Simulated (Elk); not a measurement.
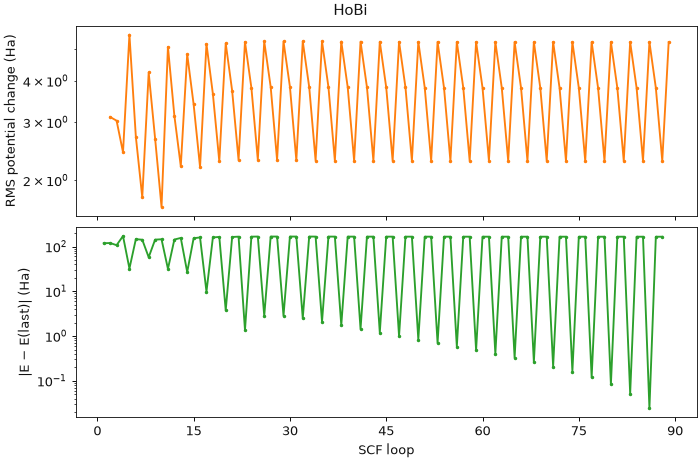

The plot shows the SCF loops of a calculation: RMS potential change, distance of the total energy from its last value. The target for the potential change is 10⁻⁶ Ha, and the program also tests an averaged energy change.

Program: Elk.

```
tasks
  0
  110
  115
  15

xctype
  20

rgkmax
  8.0

gmaxvr
  16.0

lmaxapw
  10

lmaxo
  7

lmaxi
  3

nrmtscf
  2.0

nempty
  8

epspot
  1e-06

epsengy
  1e-05

maxscl
  120

hmaxvr
  6.0

lradstp
  4

swidth
  0.002

reducebf
  0.5

spinpol
  .true.

tforce
  .true.

sppath
  './'

avec
  7.33784811590 -0.03668924058 0.00000000000
  -0.03668924058 7.33784811590 0.00000000000
  0.00000000000 0.00000000000 7.33784811590

atoms
  2
  'Ho.in'
  1
  0.000000000000 0.000000000000 0.000000000000   0.000 0.000 -0.500
  'Bi.in'
  1
  0.500000000000 0.500000000000 0.500000000000   0.000 0.000 0.000

ngridk
  8 8 8
```

Command:
```bash
OMP_NUM_THREADS=1 elk
```

> Did the calculation converge?

It was still iterating, at step 89, when the time limit ended it. The potential change never comes down: it stays between about 1.7 and 6.

Timing: the Elk run behind this (2 atoms in its input) was stopped at its time limit after 28 min of wall time on one thread of Arm Neoverse N1. The host was shared with other jobs.
